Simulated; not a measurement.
## Single-point calculation, with input and output: C11H13FTi (charge +1)

- system: C11H13FTi, charge +1, multiplicity 2
- method: UKS SVWN5/def2-mTZVPP

Some settings of this run were made unusual or wrong on purpose. The geometry comes from this level: PBE0-D4/def2-TZVP.

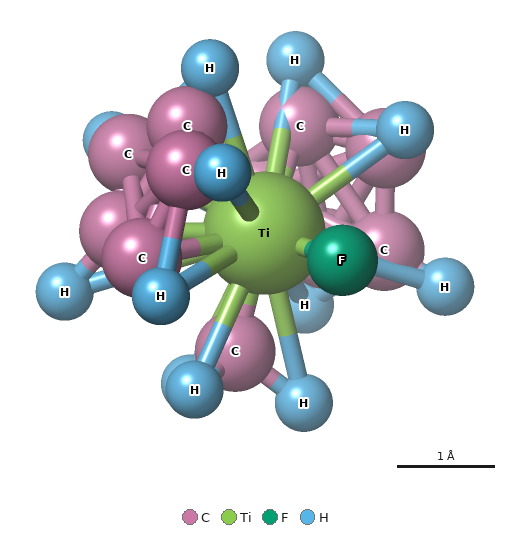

**Figure 1.** The input geometry (ball-and-stick view, seen at a tilt). Sticks mark near contacts. Bond lengths as drawn: C–C 0.81 to 1.61 Å, C–H 0.51 to 1.36 Å, C–Ti 1.29 to 1.63 Å, F–Ti 1.27 Å and H–Ti 1.81 to 2.15 Å.

The input:
```yaml
crystal:
  periodic: [false, false, false]
  atoms:
    - {symbol: C, position_ang: [-0.770731, -1.079870, -0.058209]}
    - {symbol: Ti, position_ang: [-0.005353, -0.093727, 0.284927]}
    - {symbol: F, position_ang: [0.042000, -0.375395, 1.522624]}
    - {symbol: C, position_ang: [-1.478574, 0.582861, 0.487552]}
    - {symbol: C, position_ang: [-1.150852, 0.644924, -0.352815]}
    - {symbol: C, position_ang: [-0.557051, 1.192586, -0.537897]}
    - {symbol: C, position_ang: [-0.166318, 1.331130, 0.190225]}
    - {symbol: C, position_ang: [-0.779973, 1.249122, 0.953503]}
    - {symbol: C, position_ang: [1.660361, -0.135070, 0.338962]}
    - {symbol: C, position_ang: [1.239289, 0.368833, -0.350182]}
    - {symbol: C, position_ang: [0.851242, -0.227867, -1.052611]}
    - {symbol: C, position_ang: [0.936627, -0.963424, -0.553288]}
    - {symbol: C, position_ang: [1.154334, -1.079760, 0.213269]}
    - {symbol: H, position_ang: [-1.564793, -1.003905, 0.306104]}
    - {symbol: H, position_ang: [-0.480035, -1.891507, 0.207981]}
    - {symbol: H, position_ang: [-1.040477, -1.353555, -0.803940]}
    - {symbol: H, position_ang: [-1.718211, 0.302809, 0.957820]}
    - {symbol: H, position_ang: [-1.766192, 0.259969, -0.903986]}
    - {symbol: H, position_ang: [-0.272530, 1.123139, -1.316895]}
    - {symbol: H, position_ang: [0.350879, 1.715216, 0.253810]}
    - {symbol: H, position_ang: [-0.667016, 1.175850, 1.448684]}
    - {symbol: H, position_ang: [1.689474, 0.108027, 0.883844]}
    - {symbol: H, position_ang: [1.597221, 0.943810, -0.439897]}
    - {symbol: H, position_ang: [0.630398, -0.035772, -1.488202]}
    - {symbol: H, position_ang: [0.628812, -1.486944, -0.963559]}
    - {symbol: H, position_ang: [1.366781, -1.638597, 0.648433]}
basis:
  gaussian: {orbitals: def2-mTZVPP}
total_charge: 1
magnetization: {spin_polarized: true, initial_magnetization: 1}
hamiltonian: {xc: {name: SVWN5}}
scf: {lower_state_search: full}
output: {forces: true}
```

Run on 11 CPU threads, shared host.

Command:
```bash
dft run in.yaml --threads 11 --pin off --events-out ev --progress --plain --max-ram 110592MiB --backend cuda --devices 0, --max-vram 75GiB
```

Output:
```
Functional definition: SVWN5
  name "SVWN5"
  cite "Dirac, Proc. Camb. Phil. Soc. 26, 376 (1930) doi:10.1017/S0305004100016108"
  cite "Slater, Phys. Rev. 81, 385 (1951) doi:10.1103/PhysRev.81.385"
  cite "Vosko, Wilk & Nusair, Can. J. Phys. 58, 1200 (1980) doi:10.1139/p80-159"
  exchange = slater_x
  correlation = vwn5_c
3272 factors; their error is unknown
mean field evaluation 1: about -36640.7929 eV, gradient 3.2e2 eV
mean field evaluation 2: about -33006.4271 eV, gradient 8.9e2 eV
mean field evaluation 4: about -36866.2394 eV, gradient 1.6e2 eV
mean field evaluation 8: about -36943.4883 eV, gradient 1.4e1 eV
mean field evaluation 16: about -36944.2697 eV, gradient 1.4e-1 eV
mean field evaluation 32: about -36944.2698 eV, gradient 1.4e-5 eV
mean field evaluation 64: about -36943.9129 eV, gradient 4.4e-1 eV
mean field evaluation 96: about -36656.7232 eV, gradient 3.1e2 eV
mean field evaluation 128: about -36864.0642 eV, gradient 1.3e2 eV
mean field evaluation 160: about -36944.2262 eV, gradient 3.2e0 eV
mean field evaluation 192: about -36944.2662 eV, gradient 9.6e-2 eV
mean field evaluation 224: about -36944.2697 eV, gradient 7.8e-2 eV
mean field evaluation 256: about -36944.2698 eV, gradient 1.1e-2 eV
mean field evaluation 288: about -36944.2698 eV, gradient 1.1e-3 eV
mean field evaluation 320: about -36944.2698 eV, gradient 3.3e-4 eV
mean field evaluation 352: about -36944.2698 eV, gradient 1.1e-5 eV
mean field -36944.26975554 eV, -1357.6768717905 hartree, gradient 1.4e-5 eV, S^2 0.750426; 15 other end points of the search recorded, 0 dependent functions left out
the calculation of the forces begins
reference -36944.26980458 eV, -1357.6768735930 hartree; 55, 54 occupied and 276, 277 virtual orbitals, 3272 factors
Total energy: -36944.26980458 eV, -1357.6768735930 hartree
Atom 0 at    -0.770731    -1.079870    -0.058209 Å, force   -16.439014   -28.558237    -6.659845 eV/Å
Atom 1 at    -0.005353    -0.093727     0.284927 Å, force    -6.205873     7.849808    -3.427037 eV/Å
Atom 2 at     0.042000    -0.375395     1.522624 Å, force     3.830154   -12.529687    60.540356 eV/Å
Atom 3 at    -1.478574     0.582861     0.487552 Å, force   -32.391415    23.623930    18.277857 eV/Å
Atom 4 at    -1.150852     0.644924    -0.352815 Å, force   -93.012453   -75.322844   -67.403916 eV/Å
Atom 5 at    -0.557051     1.192586    -0.537897 Å, force    31.950757    73.168746  -144.150835 eV/Å
Atom 6 at    -0.166318     1.331130     0.190225 Å, force    55.433175    32.252732    67.616273 eV/Å
Atom 7 at    -0.779973     1.249122     0.953503 Å, force   -50.179697    40.304458   -68.602472 eV/Å
Atom 8 at     1.660361    -0.135070     0.338962 Å, force    47.279794   -40.501602   -13.146022 eV/Å
Atom 9 at     1.239289     0.368833    -0.350182 Å, force    -1.982407    41.304252   -22.670593 eV/Å
Atom 10 at     0.851242    -0.227867    -1.052611 Å, force    34.709069     1.393146     9.538183 eV/Å
Atom 11 at     0.936627    -0.963424    -0.553288 Å, force   -14.651173   -50.817004   -94.001785 eV/Å
Atom 12 at     1.154334    -1.079760     0.213269 Å, force    43.375541   -42.194412   125.624041 eV/Å
Atom 13 at    -1.564793    -1.003905     0.306104 Å, force   -11.701722    -0.014143     5.716703 eV/Å
Atom 14 at    -0.480035    -1.891507     0.207981 Å, force     2.917116   -10.285362     3.838819 eV/Å
Atom 15 at    -1.040477    -1.353555    -0.803940 Å, force    -6.267502    -6.277705   -16.564641 eV/Å
Atom 16 at    -1.718211     0.302809     0.957820 Å, force   -39.060531   -41.883692    64.211535 eV/Å
Atom 17 at    -1.766192     0.259969    -0.903986 Å, force    -6.219360    -5.321603    -9.156260 eV/Å
Atom 18 at    -0.272530     1.123139    -1.316895 Å, force     6.635755     2.261383   -17.415447 eV/Å
Atom 19 at     0.350879     1.715216     0.253810 Å, force    50.821765    37.022750     6.998734 eV/Å
Atom 20 at    -0.667016     1.175850     1.448684 Å, force    31.314680   -16.939402   142.260135 eV/Å
Atom 21 at     1.689474     0.108027     0.883844 Å, force     9.874974    34.954110    79.586054 eV/Å
Atom 22 at     1.597221     0.943810    -0.439897 Å, force    23.376195    44.975581    -7.657922 eV/Å
Atom 23 at     0.630398    -0.035772    -1.488202 Å, force   -56.237733    46.998635  -113.788415 eV/Å
Atom 24 at     0.628812    -1.486944    -0.963559 Å, force   -15.181884   -28.585495   -20.594533 eV/Å
Atom 25 at     1.366781    -1.638597     0.648433 Å, force     8.011790   -26.878343    21.031032 eV/Å
Dipole moment:     0.126670    -0.304217    -0.281170 e Å
```

Outcome:

```tsv
quantity	value
outcome	converged
total energy	−36944.2698 eV
⟨S²⟩	0.750
SCF solution under orbital rotations	stable
largest force (length of the vector)	164.785 eV/Å
wall time	16 s (CPU time 55 s)
peak memory	1.6 GiB
```

This input holds a deliberate fault: squeeze. The program still converged, but the numbers can't be taken as results for the intended system.

Hardware used: one NVIDIA H100 GPU, with 11 threads of AMD EPYC 7R13. The machine was shared, and the program was a development build.
